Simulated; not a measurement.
## Quasiparticle gap of SiO2 (I2_12_12_1)

Wanted: the gap of SiO2 (I2_12_12_1) with a many-body correction, and the time that it takes.

Program: an electronic-structure code. Level of theory: LDA, then G0W0 on it, plane waves, PAW. Results are calculated unless marked as measured.

## Step 1: The starting structure

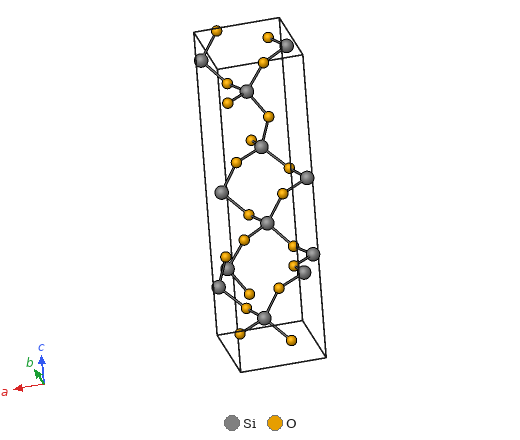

Start, viewed from a free direction; silicon grey, oxygen orange. This picture shows the conventional cell, with its axes. Some periodic images of atoms are drawn too.

Geometry: measured cell, ions relaxed with LDA. The runs that relaxed it are not among those shown. The default PAW set here is soft_2. Its files were made with PBE.

## Step 2: The LDA band structure

Levels along a band path and on the mesh show where this functional puts the band edges.

This step: DFT, LDA, plane waves, PAW.

input.yaml

```yaml
crystal:
  lattice:
    - [-2.0577, 2.21005, 7.7862]
    - [2.0577, -2.21005, 7.7862]
    - [2.0577, 2.21005, -7.7862]
  atoms:
    - { symbol: Si, position: [0.5607858693, 0.8107858693, 0.75] }
    - { symbol: Si, position: [0.9392141307, 0.6892141307, 0.25] }
    - { symbol: Si, position: [0.8127630791, 0.0627630791, 0.75] }
    - { symbol: Si, position: [0.6872369209, 0.4372369209, 0.25] }
    - { symbol: O, position: [0.7003955858, 0.3679637432, 0.8114894921] }
    - { symbol: O, position: [0.0564742511, 0.8889060937, 0.6885105079] }
    - { symbol: O, position: [0.7996044142, 0.6110939063, 0.6675681574] }
    - { symbol: O, position: [0.4435257489, 0.1320362568, 0.8324318426] }
    - { symbol: O, position: [0.25, 0.5794193616, 0.3294193616] }
    - { symbol: O, position: [0.75, 0.9205806384, 0.1705806384] }
    - { symbol: O, position: [0.5630635597, 0.75, 0.3130635597] }
    - { symbol: O, position: [0.9369364403, 0.25, 0.1869364403] }
kpoints:
  mp_grid: { grid: [8, 8, 8] }
  band_path:
    path:
      - [[0.0, 0.0, 0.0], [0.5, 0.5, -0.5], [0.26746035, 0.73253965, -0.26746035]]
      - [[-0.26746035, 0.26746035, 0.26746035], [0.0, 0.0, 0.0], [0.27014156, -0.27014156, 0.27014156]]
      - [[0.72985844, 0.27014156, -0.27014156], [0.5, 0.5, -0.5]]
      - [[0.0, 0.0, 0.0], [0.0, 0.5, 0.0], [0.25, 0.25, 0.25], [0.5, 0.0, 0.0], [0.0, 0.0, 0.0], [0.0, 0.0, 0.5], [0.25, 0.25, 0.25]]
    npoints: 10
hamiltonian:
  xc: lda
scf:
  occupations: { method: fermi_dirac, width: 0.02 }
  n_extra_bands: 8
output:
  eigenvalues: true
```

The run is started by

```bash
$ dft run input.yaml --threads 16 --pin off --max-ram 92160MiB --backend cuda --events-out ev --progress --plain --runs-dir out --devices 1 --max-vram 157GiB
```

Numbers of over 12 decimals in the logs are rounded to 6 here.

What it wrote:

```text
basis.fft_grid_basis auto: the FFT boxes are laid along the combinations [[1, 0, 1], [0, 1, 1], [0, 0, 1]] of the cell's own vectors, 4.420, 4.115 and 8.351 Å long. The dense box has 30×30×60 points. Along the cell's own vectors, as sized, it would have 60×60×60, 4.00 times as many. Of the 4 symmetry operations that the crystal satisfies within crystal.symmetry.tolerance (time reversal apart; of a slab, those that ke [...]
scf.n_extra_bands = 8 over 32 filled bands (N_el = 64.0): the run solves 40 bands
GPUs: using 1 of 1 available (devices: 1).
Engine: dft, aarch64-unknown-linux-gnu
Pseudopotentials: kind: paw
Pseudopotential: Si, paw, valence charge 4, recommended cutoff 420 eV (normal), Si.paw
Pseudopotential: O, paw, valence charge 6, recommended cutoff 420 eV (normal), O.paw
Functional definition: SPW92
  exchange = slater_x
  correlation = pw_c
device memory: the entry about to start is reckoned to put 6.4 GiB on a device that reports 182.5 GiB free (of which the cap on the GPU budget leaves the run 157.0 GiB)
GPU FFT provider: cuFFT
GPU libraries: cuBLAS 13.8.1, cuFFT 12.4.0, cuSOLVER 12.3.2
GPU matrix products: emulated (plane waves: as basis.precision tells), large ones in fixed point in workspaces of 1.00 GiB
Crystal: 12 atoms, lattice volume = 141.635 Å³
Basis set: ecut = 420 eV, 2739 PW (Γ), FFT grids on a1+a3, a2+a3, a3
Bands: 40, of which v1, the nominal top of the filled ones, is band 32 counted from 1 (31 counted from 0)
Symmetry: 4 space group operations
Space group: I212121 (ITA 24), of the structure as read, at distance tolerance 5.2e-5 Å
k-points: 95 of 512 (time reversal used)
Non-local potential: Si, projectors of the file, l = 0: 2, l = 1: 2, l = 2: 2
Non-local potential: O, projectors of the file, l = 0: 2, l = 1: 2, l = 2: 1
PAW form: soft (Blöchl's): semilocal exchange-correlation on the pseudo side does not see the compensation charge
PAW frozen core: Si, regenerated for the run's functional, and the local potential with it (the file was generated under x = pbe(κ = 0.804, μ = 0.219515), c = pbe(β = 0.066725))
PAW frozen core: O, regenerated for the run's functional, and the local potential with it (the file was generated under x = pbe(κ = 0.804, μ = 0.219515), c = pbe(β = 0.066725))
PAW one-centre angular grid: Si, 110 points (default); XC on 64 Gauss nodes
PAW one-centre angular grid: O, 110 points (default); XC on 64 Gauss nodes
Initial density: superposition of atomic densities (neutral atoms: chi_scale 0, normalization atom), corrected by the library's trained network
Initial wavefunctions: pseudopotential atomic-orbital guess
GPU buffer pool allocated for 54000 grid points (all kernels)
GPU transforms: local potential and band sums: pruned to the plane-wave sphere, on 30×27×60
Functional: x = slater, c = lda
SCF iter   1: F=—  HF=-6889.064807 eV  |F-HF|=—  |Δ(HF+E_count)|=         —  Δρ=1.40e-2  dr2=2.46e-1  ethr=1.77e-3  ⟨swp⟩=8.9  Hψ=20642  notcnv=0
preconditioner: auto → Resta (q_TF=auto, 2.390 Å⁻¹)  ε∞=3.6  [insulator: Δε(μ)=5.222 eV  Ē_g=15.363 eV  σ=0.020 eV  W_gap=1.00  n_scr=32 (ndim 8)  ℏωp=25.0 eV  f_vac=0.102  D(μ)=0.00/eV (n_scr^D=0)  ε∞_Penn≈3.6]
SCF iter   2: F=—  HF=-6888.994144 eV  |F-HF|=—  |Δ(HF+E_count)|=   7.07e-2  Δρ=3.71e-3  dr2=8.01e-3  ethr=3.84e-4  ⟨swp⟩=2.2  Hψ=7280  notcnv=0  defer=254
SCF iter   3: F=—  HF=-6888.992354 eV  |F-HF|=—  |Δ(HF+E_count)|=   1.79e-3  Δρ=1.80e-3  dr2=2.81e-3  ethr=1.25e-5  ⟨swp⟩=2.0  Hψ=4993  notcnv=0  defer=254
SCF iter   4: F=—  HF=-6888.991613 eV  |F-HF|=—  |Δ(HF+E_count)|=   7.40e-4  Δρ=2.04e-4  dr2=6.38e-5  ethr=4.38e-6  ⟨swp⟩=2.0  Hψ=5982  notcnv=0  defer=254
SCF iter   5: F=—  HF=-6888.991668 eV  |F-HF|=—  |Δ(HF+E_count)|=   5.50e-5  Δρ=1.79e-4  dr2=3.37e-5  ethr=9.97e-8  ⟨swp⟩=2.0  Hψ=6691  notcnv=0  defer=254
SCF iter   6: F=—  HF=-6888.991661 eV  |F-HF|=—  |Δ(HF+E_count)|=   7.39e-6  Δρ=2.33e-5  dr2=6.31e-7  ethr=5.26e-8  ⟨swp⟩=2.0  Hψ=6004  notcnv=0  defer=254
SCF iter   7: F=-6888.991661 eV  HF=-6888.991661 eV  |F-HF|=6.70e-9  |Δ(HF+E_count)|=   1.47e-7  Δρ=7.48e-6  dr2=6.49e-8  ethr=1.56e-10  ⟨swp⟩=9.7  Hψ=13900  notcnv=0
SCF 1 converged in 7 iterations: F = -6888.991661 eV  dr2 = 6.49e-8
  greatest PAW one-centre occupation: 0.860 electrons in one spin orbital (limit 2), on the O atom at site 7 (counted from 0), in its partial waves of l = 0
device memory: the entry about to start is reckoned to put 7.2 GiB on a device that reports 182.5 GiB free (of which the cap on the GPU budget leaves the run 157.0 GiB)
NSCF: frozen V_eff on 114 k-points, pencils in batches of 32, up to order 176
SCF converged after 7 iterations
Free energy (F): -6888.991661 eV
Harris-Foulkes:  -6888.991661 eV  (|F-HF|=6.70e-9)
Internal energy: -6888.991661 eV  (E = F + TS)
E sigma→0 (E₀):  -6888.991661 eV
Fermi energy:    5.511520 eV
--- Per-component energies (eV) ---
  E_band       = -247.731791
  E_kinetic    = 1601.060462
  E_local      = -3787.458488  (includes V_loc(G=0)·N_el)
  E_nonlocal   = 501.509716
  E_hartree    = 1347.426267
  E_xc         = -804.763801
  E_vxc        = -941.962961  (∫ρ·V_xc dr)
  E_paw        = -3130.136447  (= ΣΔE_a)
  E_vpaw       = -315.756904  (= ΣTr[D̂ρ^β])
  E_aug_tail   = 0.020915  (compensation charges beyond the density's cutoff)
  E_ewald      = -2617.762981
  E_core_change = 1.112695  (= ΣΔE_core)
  E_smearing   = -0.000000  (= −TS)
  E_closure    = -0.000000  (closes the sum)
  Σ components = -6888.991661   (vs F -6888.991661, Δ=0.00e0)
--- Band table (eV; the first three rows and the last of 95) ---
  k-point 0: bands = [... 28 lower, 2.3960, 2.5737, 2.6100, 2.7179, 8.1617, 10.3036, 10.3906, 11.1604, ... 4 higher]
  k-point 1: bands = [... 28 lower, 2.3414, 2.5390, 2.5994, 2.6945, 8.6368, 10.4966, 10.6537, 11.2376, ... 4 higher]
  k-point 2: bands = [... 28 lower, 2.2867, 2.4609, 2.6522, 2.6933, 9.7493, 10.7572, 11.3284, 11.5932, ... 4 higher]
  k-point 94: bands = [... 28 lower, 2.4151, 2.5668, 2.5882, 2.7385, 8.9876, 9.7181, 10.1338, 10.6040, ... 4 higher]
```

Run time: 2 s. Hardware: 1 × NVIDIA GB200 with 16 threads of Arm Neoverse V2, shared host; peak memory 1.1 GiB.

Numbers from this step:

```yaml
filled_bands: 32
gap: 5.383 eV
valence_top_at: k = (0.000, 0.000, 0.450)
conduction_bottom_at: Γ
least_direct_gap: 5.444 eV
```

Over mesh and path the gap is 5.383 eV, from k = (0.000, 0.000, 0.450) to k = Γ. The least direct gap found is 5.444 eV, at k = Γ. On the 8×8×8 mesh alone the same run gives 5.386 eV, so that mesh misses an edge of LDA: 5.386 − 5.383 = +0.003 eV.

The electronic bands at the labelled points (eV, zero at the top of the highest nominally filled band):

```csv
point,band 29,band 30,band 31,band 32,band 33,band 34,band 35,band 36
Γ,-0.38,-0.20,-0.17,-0.06,5.38,7.53,7.61,8.38
X,-0.36,-0.21,-0.19,-0.04,6.21,6.94,7.36,7.83
F2,-0.41,-0.36,-0.09,-0.06,7.98,8.16,8.30,8.99
jump to Σ0,-0.41,-0.36,-0.09,-0.06,7.98,8.16,8.30,8.99
Γ,-0.38,-0.20,-0.17,-0.06,5.38,7.53,7.61,8.38
Y0,-0.68,-0.41,-0.20,-0.06,7.20,7.70,8.48,8.57
jump to U0,-0.68,-0.41,-0.20,-0.06,7.20,7.70,8.48,8.57
X,-0.36,-0.21,-0.19,-0.04,6.21,6.94,7.36,7.83
jump to Γ,-0.38,-0.20,-0.17,-0.06,5.38,7.53,7.61,8.38
R,-0.40,-0.33,-0.16,-0.02,8.02,8.09,8.50,8.83
W,-0.24,-0.24,-0.03,-0.03,8.30,8.30,9.27,9.27
S,-0.63,-0.43,-0.19,-0.07,7.18,7.70,8.58,8.69
Γ,-0.38,-0.20,-0.17,-0.06,5.38,7.53,7.61,8.38
T,-0.32,-0.21,-0.05,-0.01,8.27,8.32,9.24,9.36
W,-0.24,-0.24,-0.03,-0.03,8.30,8.30,9.27,9.27
```

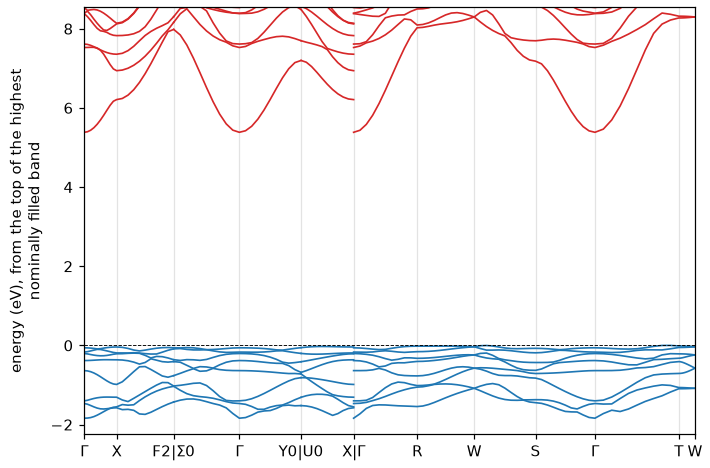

Electronic bands along the path; lines of filled and empty bands in two colours.

(Part 1 of 2 ends here.)

[Paths, hosts, dates, memory and timing lines, banners, echoed tables and standing remarks are left out of the program output.]

[Logs are printed without paths, hosts, clocks, repeated set-up lines and the standing remarks that a program may print on its own settings, such as how far it seeks lower states.]

[Runs of the session that timed out or met a known fault of the program may be left out.]

[Cells called generated may have been cut or substituted from an entry of the Crystallography Open Database or the Materials Project.]

[Hosts, paths, dates, database ids (printed as entryN), source tags and the programs' standing remarks are cut or masked in the printed files.]

[Where an RPA ε∞ is given, it is that of the G0W0 mesh and is not shown converged in it. Names of k-points follow the symmetry that the program found, which can be lower than the space group named. Band edges on a path are those of the sampled points; other points can move an edge, and change direct to indirect where valleys lie close.]

[Hybrid gaps are those of their k-mesh and are not shown converged in it.]
